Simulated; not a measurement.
# CaSnO3 (R-3): band gap by G0W0 on HSE06, part 2 of 2

How far does one-shot GW move the HSE06 gap of CaSnO3 (R-3)?

HSE06, then G0W0 on it, plane waves, PAW. Known limits of the many-body steps: finite bands, screening cutoff and k mesh; no spin-orbit coupling in G0W0.

So far. Step 2 (The starting point: HSE06): Over mesh and listed points the gap is 5.028 eV, from k = (0.167, 0.333, -0.167) to k = Γ. The least direct gap found is 5.331 eV, at k = Γ. On the 4×4×4 mesh alone the same run gives 5.038 eV, so that mesh misses an edge of HSE06: 5.038 − 5.028 = +0.010 eV.

In doubt: masses and optical values from hybrid runs of this build are listed as unsure (step 3), which bears on the screening that GW takes from such a start.

## 3. G0W0 on the 4×4×4 mesh

G0W0 replaces the xc potential by a self-energy built once from the orbitals of the start. Levels are corrected in the window of bands that the input names, at points of the mesh.

This step: G0W0 on HSE06, plane waves, PAW.

File input.yaml:

```yaml
crystal:
  lattice:
    - [2.7435189152, 1.5839713842, 5.0955018022]
    - [-2.7435189152, 1.5839713842, 5.0955018022]
    - [0.0, -3.1679427685, 5.0955018022]
  atoms:
    - { symbol: Ca, position: [0.633, 0.633, 0.633] }
    - { symbol: Ca, position: [0.367, 0.367, 0.367] }
    - { symbol: Sn, position: [0.8447, 0.8447, 0.8447] }
    - { symbol: Sn, position: [0.1553, 0.1553, 0.1553] }
    - { symbol: O, position: [0.8, 0.04, 0.447] }
    - { symbol: O, position: [0.04, 0.447, 0.8] }
    - { symbol: O, position: [0.447, 0.8, 0.04] }
    - { symbol: O, position: [0.2, 0.96, 0.553] }
    - { symbol: O, position: [0.96, 0.553, 0.2] }
    - { symbol: O, position: [0.553, 0.2, 0.96] }
kpoints:
  mp_grid: { grid: [4, 4, 4] }
hamiltonian:
  xc: hse06
scf:
  occupations: { method: fixed }
gw:
  n_empty_bands: 853
  ecut_chi: 200.0
  qp_bands: [v3, c3]
  qp_kpoints: band_edges
  screening: { model: contour_deformation }
```

The run is started by

```sh
$ dft run input.yaml --threads 3 --pin off --max-ram 64512MiB --backend cuda --events-out ev --progress --plain --runs-dir out --devices 1 --max-vram 24GiB  # rebuilt from the run's record
```

Numbers of over 12 decimals in the logs are rounded to 6 here.

What it wrote:

```text
GPUs: using 1 of 1 available (devices: 1).
[...]
GPU FFT provider: cuFFT
GPU libraries: cuBLAS 13.8.2, cuFFT 12.4.0, cuSOLVER 12.3.4
Crystal: 10 atoms, lattice volume = 132.860 Å³
Basis set: ecut = 420 eV, 2579 PW (Γ)
Bands: 52, of which v1, the nominal top of the filled ones, is band 42 counted from 1 (41 counted from 0)
Symmetry: 6 space group operations
[...]
k-points: 14 of 64
[...]
GPU buffer pool allocated for 91125 grid points (all kernels)
[...]
SCF iter   1: F=—  HF=-19093.727714 eV  |F-HF|=—  |Δ(HF+E_count)|=         —  Δρ=1.25e-3  dr2=1.02e-3  ethr=1.77e-3  ⟨swp⟩=2.0  Hψ=5670  notcnv=0
[...]
SCF iter   2: F=-19093.729667 eV  HF=-19093.729298 eV  |F-HF|=3.69e-4  |Δ(HF+E_count)|=   1.58e-3  Δρ=6.57e-4  dr2=2.66e-4  ethr=1.21e-6  ⟨swp⟩=4.4  Hψ=2569  notcnv=0  defer=1
SCF 1 stopped early in 2 iterations: F = -19093.729667 eV  dr2 = 2.66e-4
[...]
GPU FFT provider: cuFFT
GPU libraries: cuBLAS 13.8.2, cuFFT 12.4.0, cuSOLVER 12.3.4
[...]
GPU buffer pool allocated for 91125 grid points (all kernels)
[...]
Frozen-core exchange: fock
SCF iter   1: F=—  HF=-19102.715861 eV  |F-HF|=—  |Δ(HF+E_count)|=         —  Δρ=9.02e-3  dr2=9.77e-2  ethr=3.17e-6  ⟨swp⟩=8.9  Hψ=4013  notcnv=0
[...]
SCF iter   6: F=-19102.718717 eV  HF=-19102.718727 eV  |F-HF|=1.04e-5  |Δ(HF+E_count)|=   1.01e-4  Δρ=9.58e-5  dr2=2.05e-5  ethr=2.62e-7  ⟨swp⟩=4.0  Hψ=2116  notcnv=0
SCF 2 stopped early in 6 iterations: F = -19102.718717 eV  dr2 = 2.05e-5
[...]
hybrid outer 1: dexx = +4.135e-2 eV, tail = 1.98e-4 eV
GPU FFT provider: cuFFT
GPU libraries: cuBLAS 13.8.2, cuFFT 12.4.0, cuSOLVER 12.3.4
GPU buffer pool allocated for 91125 grid points (all kernels)
[...]
Frozen-core exchange: fock
SCF iter   1: F=—  HF=-19102.717598 eV  |F-HF|=—  |Δ(HF+E_count)|=         —  Δρ=7.46e-5  dr2=5.97e-6  ethr=1.18e-6  ⟨swp⟩=4.5  Hψ=1808  notcnv=0
[...]
SCF iter   3: F=-19102.717603 eV  HF=-19102.717603 eV  |F-HF|=8.17e-8  |Δ(HF+E_count)|=   3.41e-6  Δρ=9.20e-6  dr2=7.96e-8  ethr=3.45e-10  ⟨swp⟩=7.0  Hψ=2991  notcnv=0  defer=4
SCF 3 converged in 3 iterations: F = -19102.717603 eV  dr2 = 7.96e-8
[...]
the search or the solves at the SCF's close seem to have found levels that the self-consistency loop had missed (the run counts 1). By its estimate they hold under 1e-12 electrons; where the run keeps them, the occupations were computed again with them
[...]
NSCF: frozen V_eff on 14 k-points
Exchange-term sweep: 0 of 14 (spin, k) points
Exchange-term sweep: 1 of 14 (spin, k) points
Exchange-term sweep: 2 of 14 (spin, k) points
Exchange-term sweep: 3 of 14 (spin, k) points
Exchange-term sweep: 4 of 14 (spin, k) points
Exchange-term sweep: 5 of 14 (spin, k) points
Exchange-term sweep: 6 of 14 (spin, k) points
Exchange-term sweep: 7 of 14 (spin, k) points
Exchange-term sweep: 8 of 14 (spin, k) points
Exchange-term sweep: 9 of 14 (spin, k) points
Exchange-term sweep: 10 of 14 (spin, k) points
Exchange-term sweep: 11 of 14 (spin, k) points
Exchange-term sweep: 12 of 14 (spin, k) points
Exchange-term sweep: 13 of 14 (spin, k) points
Exchange-term sweep: 14 of 14 (spin, k) points
G₀W₀ screening: q 1/14
[... further progress lines ...]
[...]
Free energy (F): -19102.717603 eV
Frozen-core exchange: fock
[...]
Internal energy: -19102.717603 eV  (E = F + TS)
E sigma→0 (E₀):  -19102.717603 eV
Fermi energy:    6.584002 eV
[...]
--- Band table (eV; the first three rows and the last of 14) ---
  k-point 0: bands = [... 38 lower, 6.2278, 6.2378, 6.2915, 6.2915, 11.6223, 15.1802, 15.4513, 15.4513, ... 1 higher]
  k-point 1: bands = [... 38 lower, 6.2380, 6.2739, 6.3730, 6.5107, 12.6948, 14.8962, 15.1314, 15.2707, ... 1 higher]
  k-point 2: bands = [... 38 lower, 6.3184, 6.3496, 6.3691, 6.3710, 14.1140, 14.7261, 15.1608, 15.2089, ... 1 higher]
  k-point 13: bands = [... 38 lower, 6.3971, 6.3971, 6.3980, 6.3980, 13.1334, 14.8588, 15.6716, 15.6716, ... 1 higher]
  guard bands above this table: 5 of the run's 52 bands. The solve was not asked for them (output.publish_guard_bands: true or output.eigenvalues: true publishes all)
--- G₀W₀: contour deformation, 6 samples at zero and on the imaginary axis and 3 off it, 64 q-points, 853 empty bands' worth ---
  eigenvalues of the whole cell's RPA ε∞ on this k-mesh (on a slab, of 1 + 4πα/V) = 2.7576, 3.0188, 3.0188; static W/v taken at q = 0 is 0.340563
  bands read: the sum over 895 bands ends inside a degenerate multiplet in 1 slot, whose members it reads at an even weight; the widest, k=0: bands 895 to 896 (counted from 1) at 1/2 each
  gw.qp_kpoints: band_edges: 14 of 14 stored k-points solved, in 1 pass; an edge of the gap read off the rows below is read off those points alone
    ik  band        ε_KS         Σx   Σc(E_QP)       V_xc       Z   E_QP_lin       E_QP  E_QP is
     0    40      6.2378   -25.9775     3.8288   -21.7093  0.7957     5.7968     5.7984  root
     0    41      6.2915   -26.0951     3.7053   -21.9157  0.7984     5.8154     5.8173  root
     0    42      6.2915   -26.0951     3.7053   -21.9157  0.7984     5.8154     5.8173  root
     0    43     11.6223   -10.5696    -3.5077   -14.5717  0.8581    12.1177    12.1166  root
     0    44     15.1802    -7.1232    -4.3361   -12.5827  0.8512    16.3131    16.3037  root
     0    45     15.4513    -7.9189    -4.5115   -13.6936  0.8473    16.7268    16.7145  root
     1    40      6.2739   -26.1329     3.8050   -21.8604  0.7974     5.8044     5.8063  root
     1    41      6.3730   -26.1769     3.7130   -22.0036  0.7978     5.9108     5.9126  root
     1    42      6.5107   -26.4936     3.6653   -22.3787  0.7989     6.0595     6.0612  root
     1    43     12.6948   -11.5953    -3.5572   -15.7543  0.8499    13.2982    13.2965  root
     1    44     14.8962    -6.9022    -4.2494   -12.1569  0.8558    15.9085    15.9015  root
     1    45     15.1314    -8.1832    -4.4115   -13.7337  0.8494    16.2798    16.2704  root
     2    40      6.3496   -26.3326     3.7693   -22.1022  0.7977     5.8867     5.8885  root
     2    41      6.3691   -26.1740     3.8256   -21.8740  0.7974     5.8928     5.8947  root
     2    42      6.3710   -26.0009     3.8857   -21.6458  0.7956     5.8997     5.9016  root
     2    43     14.1140   -12.0001    -3.9435   -16.6926  0.8423    14.8662    14.8630  root
     2    44     14.7261    -8.4024    -4.2498   -13.5831  0.8534    15.6626    15.6570  root
     2    45     15.1608    -9.1742    -4.0705   -14.1301  0.8458    16.0515    16.0462  root
     3    40      6.2292   -26.1218     3.7193   -21.9509  0.7981     5.7758     5.7775  root
     3    41      6.4372   -26.3007     3.6878   -22.1502  0.7985     5.9726     5.9744  root
     3    42      6.5840   -26.5084     3.7424   -22.3172  0.7981     6.1335     6.1352  root
     3    43     12.8161   -11.7051    -3.6212   -15.9597  0.8494    13.4514    13.4495  root
     3    44     14.7237    -6.7951    -4.2452   -12.0401  0.8571    15.7303    15.7235  root
     3    45     15.2609    -7.8471    -4.4485   -13.4964  0.8490    16.4725    16.4617  root
     4    40      6.3762   -26.4884     3.6957   -22.3400  0.7992     5.9218     5.9235  root
     4    41      6.4574   -26.3634     3.6929   -22.2234  0.7983     6.0087     6.0103  root
     4    42      6.5524   -26.3378     3.7873   -22.0912  0.7974     6.0913     6.0931  root
     4    43     13.9708   -11.7971    -3.9599   -16.5303  0.8446    14.7474    14.7441  root
     4    44     14.6181    -7.2511    -4.2162   -12.3890  0.8573    15.5454    15.5398  root
     4    45     14.7562    -8.3766    -4.3235   -13.7170  0.8527    15.7800    15.7731  root
     5    40      6.3434   -26.2445     3.8158   -21.9637  0.7970     5.8765     5.8784  root
     5    41      6.4562   -26.4263     3.6084   -22.3709  0.7996     6.0076     6.0092  root
     5    42      6.5511   -26.4111     3.7805   -22.1752  0.7974     6.0939     6.0957  root
     5    43     13.7893   -11.5650    -3.8869   -16.1852  0.8458    14.5255    14.5226  root
     5    44     14.7044    -6.8564    -4.1721   -11.9656  0.8569    15.6475    15.6416  root
     5    45     15.0689    -7.5580    -4.3604   -13.0131  0.8514    16.1722    16.1636  root
     6    40      6.3214   -26.0793     3.8174   -21.7900  0.7968     5.8476     5.8495  root
     6    41      6.3917   -26.4007     3.6557   -22.2883  0.7995     5.9333     5.9351  root
     6    42      6.5582   -26.4910     3.7228   -22.3191  0.7983     6.1074     6.1090  root
     6    43     14.0227   -11.6640    -4.0423   -16.5115  0.8456    14.8317    14.8280  root
[...]
12    40      6.3409   -26.2901     3.7613   -22.0716  0.7979     5.8820     5.8837  root
    12    41      6.3897   -26.3080     3.7099   -22.1404  0.7986     5.9301     5.9319  root
    12    42      6.4865   -26.3376     3.7061   -22.1701  0.7985     6.0233     6.0251  root
    12    43     14.2377   -11.3501    -4.2014   -16.4603  0.8465    15.1514    15.1465  root
    12    44     14.6206    -9.8225    -4.2537   -15.0199  0.8478    15.5700    15.5643  root
    12    45     14.9941    -7.6634    -4.2174   -12.8735  0.8517    15.9937    15.9868  root
    13    40      6.3971   -26.2280     3.7231   -22.0296  0.7989     5.9200     5.9219  root
    13    41      6.3980   -26.4898     3.6969   -22.3429  0.7983     5.9464     5.9481  root
    13    42      6.3980   -26.4898     3.6969   -22.3429  0.7983     5.9464     5.9481  root
    13    43     13.1334   -12.7579    -3.7850   -17.2581  0.8453    13.8512    13.8487  root
    13    44     14.8588    -9.5171    -3.7355   -13.8222  0.8491    15.4302    15.4284  root
    13    45     15.6716    -7.9690    -4.5981   -13.9072  0.8451    17.0264    17.0117  root
```

Elapsed: 4.7 min, on 1 × NVIDIA H100 80GB HBM3 (shared by 3 runs) with 3 threads of AMD EPYC 7R13 (Zen 3), shared host; peak memory 4.2 GiB; 6.7 min of CPU time.

This step gave:

```yaml
bands_summed: 895
rpa_eps_infinity_on_this_mesh_eigenvalues: 2.758, 3.019, 3.019
plane_waves_in_the_screening_matrix: 851
q_points_in_the_mesh: 64
g0w0_gap_over_the_corrected_points: 5.981 eV
k_of_the_valence_top: 0, 0.25, 0.25
k_of_the_conduction_bottom: 0, 0, 0
starting_gap_on_the_mesh: 5.038 eV
z_at_the_valence_top: 0.7981
z_at_the_conduction_bottom: 0.8581
least_direct_g0w0_gap_over_the_corrected_points: 6.299 eV
```

Over all 14 irreducible mesh points the G0W0 gap is 5.981 eV, from k = (0.000, 0.250, 0.250) to k = Γ. The HSE06 gap of this run on the mesh is 5.038 eV. The two states that bound the G0W0 gap lie that far apart at the start, so the correction of the gap is 5.981 − 5.038 = +0.943 eV.

Labels follow the order of the start: v1 is the top filled band, c1 the lowest empty one; levels that stay degenerate share a row, the window can cut a multiplet, doubted levels are not marked in this list, bands outside the window were not corrected, and the list may be a part of the corrected levels. The levels before and after the correction (eV, zero at the valence-band top of each column):

```
       conduction bottom  valence top
HSE06               5.04         0.00
 G0W0               5.98         0.00
```

```
                  level  occupation  energy (eV)
HSE06              Γ v3           2       -0.346
HSE06           Γ v2-v1           2       -0.293
HSE06              Γ c1           0        5.038
HSE06              Γ c2           0        8.596
HSE06              Γ c3           0        8.867
HSE06  (0 0.25 0.25) v3           2       -0.355
HSE06  (0 0.25 0.25) v2           2       -0.147
HSE06  (0 0.25 0.25) v1           2        0.000
HSE06  (0 0.25 0.25) c1           0        6.232
HSE06  (0 0.25 0.25) c2           0        8.140
HSE06  (0 0.25 0.25) c3           0        8.677
 G0W0              Γ v3           2       -0.337
 G0W0           Γ v2-v1           2       -0.318
 G0W0              Γ c1           0        5.981
 G0W0              Γ c2           0       10.168
 G0W0              Γ c3           0       10.579
 G0W0  (0 0.25 0.25) v3           2       -0.358
 G0W0  (0 0.25 0.25) v2           2       -0.161
 G0W0  (0 0.25 0.25) v1           2        0.000
 G0W0  (0 0.25 0.25) c1           0        7.314
 G0W0  (0 0.25 0.25) c2           0        9.588
 G0W0  (0 0.25 0.25) c3           0       10.326
```

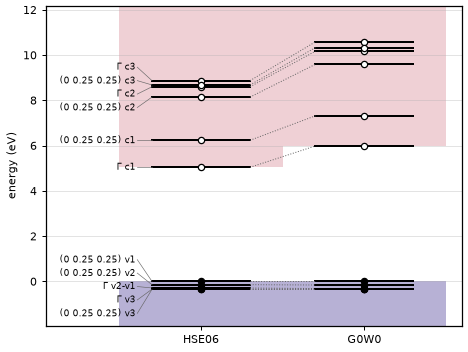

Levels before and after the correction. Shaded: valence and conduction bands. Filled marks are occupied levels, open marks empty ones.

The parts of the quasiparticle energy for the two states that bound the G0W0 gap, in eV on the run's own scale (QP = start + Σx + Σc − Vxc, with Σc at the quasiparticle energy):

```
             edge                      k  band   start       Σx      Σc      Vxc      Z      QP
      valence top  (0.000, 0.250, 0.250)    42   6.584  −26.508   3.742  −22.317  0.798   6.135
conduction bottom                      Γ    43  11.622  −10.570  −3.508  −14.572  0.858  12.117
```

For a hybrid start, Vxc holds its share of exact exchange.

## 4. The runs together

Each gap is the least one over the points named; times are wall times on shared hosts, not benchmarks. A G0W0 time includes the run's own self-consistent start. Runs with listed points see these and the mesh alone, so an edge that moves elsewhere is missed.

```
     level   mesh       files, cutoff  bands summed, screening                          points  gap (eV)             valence top  conduction bottom  least direct gap (eV)     time
     HSE06  4×4×4  soft_2 PAW, 420 eV                        -          mesh and listed points     5.028  (0.167, 0.333, -0.167)                  Γ                  5.331     36 s
G0W0@HSE06  4×4×4  soft_2 PAW, 420 eV              895, 200 eV  all 14 irreducible mesh points     5.981   (0.000, 0.250, 0.250)                  Γ                  6.299  4.7 min
```

## 5. Outcome

| Item | Value |
| --- | --- |
| HSE06 gap over mesh and listed points | 5.028 eV, from k = (0.167, 0.333, -0.167) to k = Γ |
| G0W0@HSE06 gap over all 14 irreducible mesh points | 5.981 eV, from k = (0.000, 0.250, 0.250) to k = Γ |
| GW settings | 4×4×4 mesh, 853 empty bands, screening to 200 eV |
| known limits | finite bands, screening cutoff and k mesh; no spin-orbit coupling in G0W0 |

In words: Over all 14 irreducible mesh points the G0W0 gap is 5.981 eV, from k = (0.000, 0.250, 0.250) to k = Γ. The HSE06 gap of this run on the mesh is 5.038 eV. The two states that bound the G0W0 gap lie that far apart at the start, so the correction of the gap is 5.981 − 5.038 = +0.943 eV. The valence state moves by 6.135 − 6.584 = −0.449 eV and the conduction state by 12.117 − 11.622 = +0.495 eV, on the run's own scale; how far single levels stand from their limit in bands is not shown. Over mesh and listed points, HSE06 puts the valence top at k = (0.167, 0.333, -0.167), where no G0W0 correction was computed. The G0W0 gap over the whole zone is therefore not known from this run; at its settings it can only be equal to or under the 5.981 eV found, and no correction is carried over from another point. For the start itself the gap is 5.028 eV over mesh and listed points and 5.038 eV on the mesh of the G0W0 run. No second run with other bands and screening cutoff is shown, so the distance to the basis limit is not known. On another start, G0W0@LDA runs of this series (4×4×4 mesh, soft_2 PAW; not shown as steps) give 4.957 eV with 182 bands and 60 eV, 5.091 eV with 438 bands and 120 eV and 5.184 eV with 895 bands and 200 eV. G0W0 on other starts in this series, not shown as steps and not all at these settings: 5.184 eV on LDA (4×4×4, soft_2 PAW, 895 bands, 200 eV) and 6.189 eV on PBE0 (4×4×4, soft_2 PAW, 895 bands, 200 eV). Two runs of this series at another level, not shown as steps, test spin-orbit coupling. LDA+SOC against LDA: 3.243 − 3.240 = +0.003 eV, with the same mesh, set of files (read in its fully relativistic form for the spin-orbit run) and cutoff, and both edges at the same k points. The spin-orbit run sees mesh and listed points alone, so its gap is an upper bound: the coupling can move an edge off these points, and the change over the zone, its sign included where it is small, is not known. What spin-orbit coupling does to the G0W0 levels was not computed, so no sum with the G0W0 gap is formed. The G0W0 runs are scalar-relativistic. No pair of G0W0 runs that differ in the mesh alone is shown (4×4×4 is a supercell whose nearest images lie 22 Å apart), so the error from the mesh is not known here. G0W0 is shown with one set of atomic data (soft_2 PAW), so the error from the files is not known here.

[Paths, hosts, dates, memory and timing lines, banners, echoed tables and standing remarks are left out of the program output.]

[Logs are printed without paths, hosts, clocks, repeated set-up lines and the standing remarks that a program may print on its own settings, such as how far it seeks lower states.]

[Runs of the session that timed out or met a known fault of the program may be left out.]

[Cells called generated may have been cut or substituted from an entry of the Crystallography Open Database or the Materials Project.]

[Hosts, paths, dates, database ids (printed as entryN), source tags and the programs' standing remarks are cut or masked in the printed files.]

[Where an RPA ε∞ is given, it is that of the G0W0 mesh and is not shown converged in it. Names of k-points follow the symmetry that the program found, which can be lower than the space group named. Band edges on a path are those of the sampled points; other points can move an edge, and change direct to indirect where valleys lie close.]

[Hybrid gaps are those of their k-mesh and are not shown converged in it.]
